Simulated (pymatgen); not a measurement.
# Ti₂FeSe₄: powder lines of still and of vibrating atoms

Ti₂FeSe₄, monoclinic, space group C2/m (No. 12); a = 13.549 Å, b = 3.559 Å, c = 6.258 Å and β = 117.4° (computed by DFT). The lines were computed for Cu Kα₁ radiation (1.5406 Å) by kinematic theory, once with the atoms at rest and then with B factors that average 0.79 Å², 1.58 Å² and 3.16 Å². Each pattern is scaled to its strongest line; the right panel compares each line with its height for atoms at rest, relative to the line at the lowest angle.

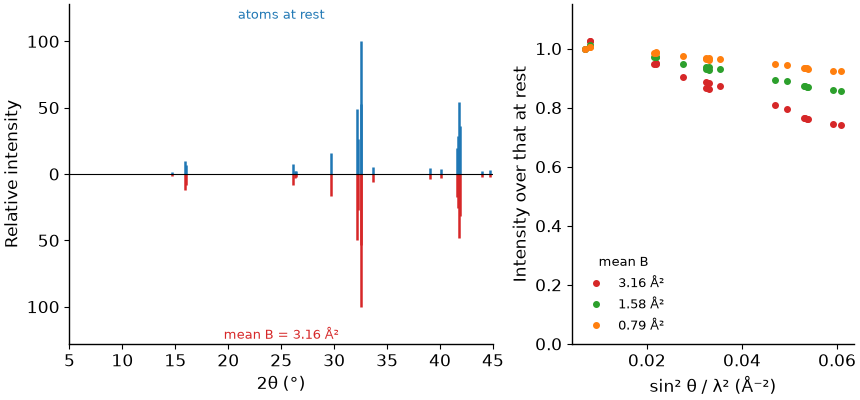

Thermal motion leaves every line where it is and weakens it by exp(−2B sin² θ/λ²), the more the higher the angle. (512̄) at 44.69°, the line at the highest angle that all runs share, keeps 74 % of its intensity when B averages 3.16 Å², measured against (200) at 14.71°. The formula with that mean B gives 71 %. The difference comes from the atoms' unlike B factors, which weigh differently in each line. The run says nothing on whether this crystal structure is the stable one.

Wall times of the underlying runs (pymatgen, X-ray powder pattern, Ti2FeSe4): 4 runs, 1.3 to 1.4 s each, on 1 thread of Arm Neoverse V2, shared host.
